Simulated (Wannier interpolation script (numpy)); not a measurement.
# Spin Hall conductivity of Ru

Ruthenium (Ru) (space group P6₃/mmc, No. 194), with a = 2.706 Å and c = 4.282 Å. PBE with spin–orbit coupling in Quantum ESPRESSO, Wannier interpolation from 6 × 6 × 3 to 108 × 108 × 54 k-points, with Fermi occupations at 300 K. Here σ^z_xy means spin along z carried along x by a field along y, in units of (ħ/e) S/cm; papers that use ħ/2e print twice the number. Here x lies along a and z along c.

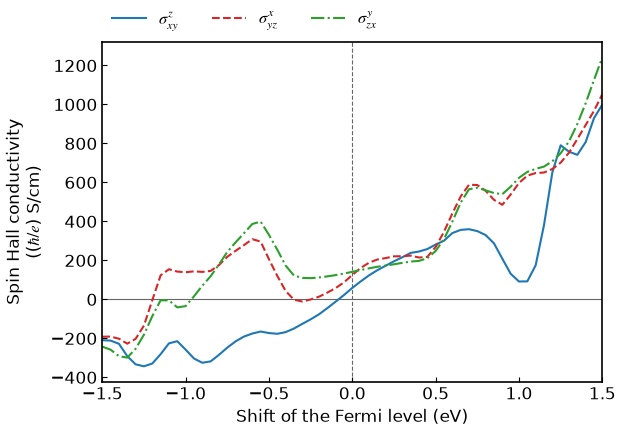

At the Fermi level the component σ^z_xy is 59 (ħ/e) S/cm. A shift by up to 0.1 eV either way takes it anywhere between −12 and 123 (ħ/e) S/cm. σ^z_xy changes sign at about −0.10 eV. σ^z_xy lies farthest from zero at +1.50 eV, the edge of the range, with 1000 (ħ/e) S/cm. So close to a change of sign, neither the size nor the sign of that value is settled. Small kinks in the curve can come from the finite mesh. The other components shown are σ^x_yz = 125 and σ^y_zx = 141 (ħ/e) S/cm at the Fermi level, so the response depends on how spin and current lie to the crystal axes. Moving along the axis means filling or emptying the same bands, so it only hints at what an alloy would do. This is the intrinsic part alone; skew scattering and side jump are left out.

Unless a measurement is named, the values are calculated.

Measured cost of this study's runs, whether or not they are used above (PBE, spin-orbit, Ru, 2 atoms, cutoff 966 eV), on shared hosts:

| program | run | k-mesh | hardware | wall time |
| --- | --- | --- | --- | --- |
| Quantum ESPRESSO's pw.x | SCF | 9×9×5 | 4 MPI ranks of Intel Xeon Platinum 8375C at 2.90GHz (Ice Lake) | 19 s |
| Quantum ESPRESSO's pw.x | states at fixed density | 6×6×3 | 4 MPI ranks of Intel Xeon Platinum 8375C at 2.90GHz (Ice Lake) | 83 s |
| Wannier interpolation script | sums over meshes up to 108×108×54 | 6×6×3 | 4 threads of Intel Xeon Platinum 8375C at 2.90GHz (Ice Lake) | 65 s |

Each time is that of one step. Some steps read the files of earlier runs, which need not all be listed here.
